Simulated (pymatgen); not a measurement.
# Powder pattern of MgNiGe

MgNiGe (space group Pnma, No. 62), a = 6.474 Å, b = 4.072 Å and c = 6.943 Å. What is shown is a simulation from the crystal structure: Co Kα radiation (1.7903 Å), from 5° to 70°, kinematic theory, the atoms at rest. Lines under 0.5 % of the strongest are left out.

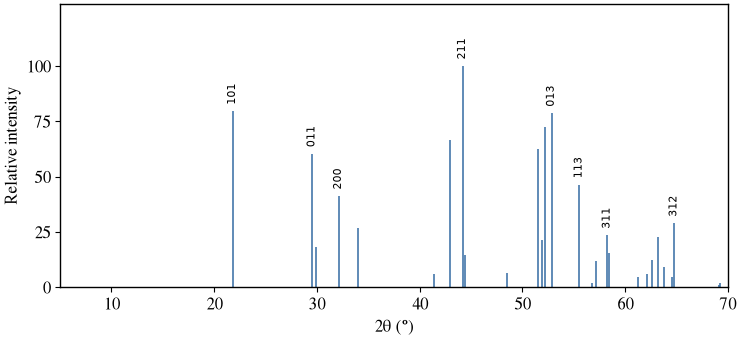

The strongest line is (211) at 2θ = 44.18°, which by Bragg's law belongs to a spacing of 2.380 Å. The next strongest, (101) at 21.80°, reaches 80 % of it. Towards low angles the pattern ends with (101) at 21.80°, from planes 4.735 Å apart.

The run (pymatgen, X-ray powder pattern, MgNiGe) took 1.6 s on 1 thread of Arm Neoverse V1, shared host.
